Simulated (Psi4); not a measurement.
# wB97X-V/cc-pVDZ run of C3H6O (acetone)

Aim: the vertical ionisation energy of C3H6O (acetone) at wB97X-V/cc-pVDZ, from 2 runs. 

The results are computed with Psi4 1.11.

2 further runs of the same task are left out: 2 set aside as unsound or not needed.

**Measured values to compare with.**

NIST CCCBDB quotes, for the gas: dipole moment 2.88 D.

How close the calculation comes is told below.

## (1) The structure to begin with

C3H6O has 10 atoms, charge 0, and is taken as a singlet. SMILES: `CC(C)=O`. The coordinates come from a PBE0-D4/def2-TZVP relaxation.

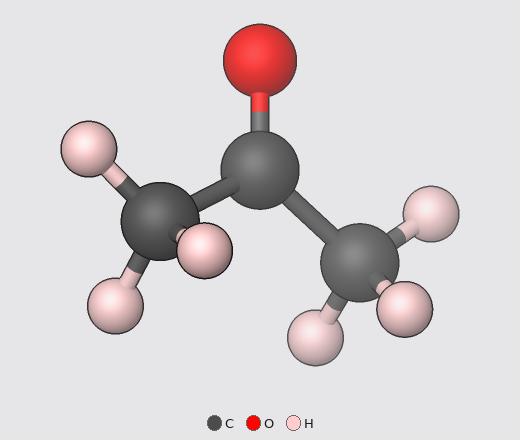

The structure, seen from a chosen angle (carbon dark grey, oxygen red, hydrogen pink).

## (2) The energy at wB97X-V/cc-pVDZ

Input file c3h6o.xyz:

```xyz
10
C3H6O
C     -0.763500     0.843700    -0.605500
C      0.498000     0.046700    -0.400600
C      0.525100    -0.866200     0.797100
O      1.435000     0.134800    -1.154100
H     -1.637300     0.186500    -0.611300
H     -0.898500     1.540800     0.227000
H     -0.707800     1.399400    -1.539600
H     -0.233900    -1.646100     0.683600
H      1.506700    -1.325600     0.895800
H      0.276100    -0.314000     1.707400
```

Input file c3h6o.py:

```python
import psi4

psi4.set_memory(1600000000)
psi4.set_num_threads(1)
psi4.core.set_output_file('run.log', False)

with open('c3h6o.xyz') as f:
    atoms = ''.join(f.readlines()[2:])
m = psi4.geometry('0 1\n' + atoms + 'symmetry c1\nno_reorient\nno_com')

psi4.set_options({
    'basis': 'cc-pVDZ',
    'puream': True,
    'e_convergence': 1e-09,
    'd_convergence': 1e-08,
    'scf_type': 'pk',
    'dft_radial_points': 99,
    'dft_spherical_points': 590,
})

e_tot, wfn = psi4.energy("WB97X-V", return_wfn=True)
print(f'total energy {e_tot:.8f} hartree = {e_tot * 27.211386:.5f} eV')
```

Started as:

```
python c3h6o.py
```

run.log (excerpt; [...] marks lines left out):

```text
[...]
  Running in c1 symmetry.
[...]
  Nuclear repulsion =  119.918713603368218
[...]
  Multiplicity = 1
[...]
  Nalpha       = 16
  Nbeta        = 16
[...]
    Number of basis functions: 86
[...]
   @RKS iter   1:  -192.92006349140524   -5.56720e-01   7.15919e-03 ADIIS/DIIS
[...]
   @RKS iter  11:  -193.10364650853253   -9.91918e-12   7.63835e-09 DIIS
[...]
    Orbital Energies [Eh]
    ---------------------
    Doubly Occupied:
       1A    -19.210238     2A    -10.368883     3A    -10.285346
       4A    -10.285313     5A     -1.171847     6A     -0.903128
       7A     -0.841156     8A     -0.648173     9A     -0.573560
      10A     -0.573015    11A     -0.561608    12A     -0.507574
      13A     -0.499796    14A     -0.482364    15A     -0.450042
      16A     -0.345858
[...]
  @RKS Final Energy:  -193.10364650853253
   => Energetics <=
    Nuclear Repulsion Energy =            119.9187136033682179
    One-Electron Energy =                -498.2547942602910780
    Two-Electron Energy =                 203.7774298770099222
    DFT Exchange-Correlation Energy =     -18.6720405830459839
    Empirical Dispersion Energy =           0.0000000000000000
    VV10 Nonlocal Energy =                  0.1270448544263809
    Total Energy =                       -193.1036465085325347
[...]
 Multipole Moments:
 ------------------------------------------------------------------------------------
     Multipole            Electronic (a.u.)      Nuclear  (a.u.)        Total (a.u.)
 ------------------------------------------------------------------------------------
 L = 1.  Multiply by 2.5417464519 to convert [e a0] to [Debye]
 Dipole X            :        -22.2786806           21.4349745           -0.8437061
 Dipole Y            :         -2.0909565            2.0118024           -0.0791541
 Dipole Z            :         17.9203134          -17.2416722            0.6786412
 Magnitude           :                                                    1.0856607
[...]
```

The script printed:

```text
total energy -193.10364651 hartree = -5254.61786 eV
```

It took 2.1 min on 1 thread of Intel Xeon 6975P-C (Granite Rapids), shared host; peak memory 1.1 GiB.

## (3) The doublet cation at the same level

Input file c3h6o.inp:

```
memory 1600 mb

molecule m {
  1 2
  C     -0.763500     0.843700    -0.605500
  C      0.498000     0.046700    -0.400600
  C      0.525100    -0.866200     0.797100
  O      1.435000     0.134800    -1.154100
  H     -1.637300     0.186500    -0.611300
  H     -0.898500     1.540800     0.227000
  H     -0.707800     1.399400    -1.539600
  H     -0.233900    -1.646100     0.683600
  H      1.506700    -1.325600     0.895800
  H      0.276100    -0.314000     1.707400
  symmetry c1
}

set {
  basis cc-pVDZ
  reference uks
  puream true
  e_convergence 1e-09
  d_convergence 1e-08
  scf_type pk
  dft_radial_points 99
  dft_spherical_points 590
  maxiter 200
}

e, wfn = energy('wb97x-v', return_wfn=True)
print_variables()
```

Started as:

```
psi4 -i c3h6o.inp -o c3h6o.out -n 1
```

c3h6o.out (excerpt; [...] marks lines left out):

```text
[...]
  Running in c1 symmetry.
[...]
  Nuclear repulsion =  119.918713603368218
[...]
  Multiplicity = 2
[...]
  Nalpha       = 16
  Nbeta        = 15
[...]
    Number of basis functions: 86
[...]
   @UKS iter   1:  -192.66091922490563   -2.97576e-01   4.83882e-03 DIIS/ADIIS
[...]
   @UKS iter  14:  -192.75448340494472   -1.93268e-12   5.18539e-09 DIIS
[...]
   @S^2 Observed:                7.566713654E-01
[...]
    Orbital Energies [Eh]
    ---------------------
    Alpha Occupied:
       1A    -19.618499     2A    -10.678436     3A    -10.538205
       4A    -10.538171     5A     -1.547707     6A     -1.174449
       7A     -1.095843     8A     -0.943839     9A     -0.888416
      10A     -0.857421    11A     -0.852041    12A     -0.758297
      13A     -0.748743    14A     -0.737387    15A     -0.729587
      16A     -0.696527
    Alpha Virtual:
      17A     -0.205441    18A     -0.051668    19A      0.004365
      20A      0.013208    21A      0.017854    22A      0.044597
      23A      0.046100    24A      0.053130    25A      0.128811
[...]
  @UKS Final Energy:  -192.75448340494472
   => Energetics <=
    Nuclear Repulsion Energy =            119.9187136033682179
    One-Electron Energy =                -489.2125428717739624
    Two-Electron Energy =                 194.8882552157376153
    DFT Exchange-Correlation Energy =     -18.4732111708927249
    Empirical Dispersion Energy =           0.0000000000000000
    VV10 Nonlocal Energy =                  0.1243018186161096
    Total Energy =                       -192.7544834049447218
[...]
 Multipole Moments:
 ------------------------------------------------------------------------------------
     Multipole            Electronic (a.u.)      Nuclear  (a.u.)        Total (a.u.)
 ------------------------------------------------------------------------------------
 L = 1.  Multiply by 2.5417464519 to convert [e a0] to [Debye]
 Dipole X            :          3.2233135           -3.9445644           -0.7212509
 Dipole Y            :          0.3025961           -0.3701609           -0.0675647
 Dipole Z            :         -2.5923805            3.1726176            0.5802371
 Magnitude           :                                                    0.9281396
[...]
```

Wall time 2.8 min (1 thread of Intel Xeon 6975P-C (Granite Rapids), shared host); peak memory 1 GiB.

## (4) Results

At wB97X-V/cc-pVDZ:

| quantity | value |
| --- | --- |
| singlet C3H6O: total energy | -193.10365 Eh |
| singlet C3H6O: dipole moment | 2.76 D |
| singlet C3H6O: HOMO energy | -9.41 eV |
| singlet C3H6O: LUMO energy | 2.40 eV |
| singlet C3H6O: HOMO–LUMO gap | 11.81 eV |
| doublet cation: total energy | -192.75448 Eh |
| doublet cation: HOMO energy (highest over α and β) | -18.95 eV |
| doublet cation: LUMO energy (lowest over α and β) | -9.58 eV |
| doublet cation: ⟨S²⟩ | 0.757 |
| vertical ionisation energy (to the doublet cation) | 9.501 eV |

What this shows: Removing an electron at fixed nuclei costs 9.50 eV (219 kcal/mol). The negative HOMO energy of the first species, 9.41 eV, lies 0.09 eV below that difference. At wB97X-V/cc-pVDZ: Experiment gives 2.88 D for the dipole moment (NIST CCCBDB), so the computed value is 0.12 D (4 %) too low.
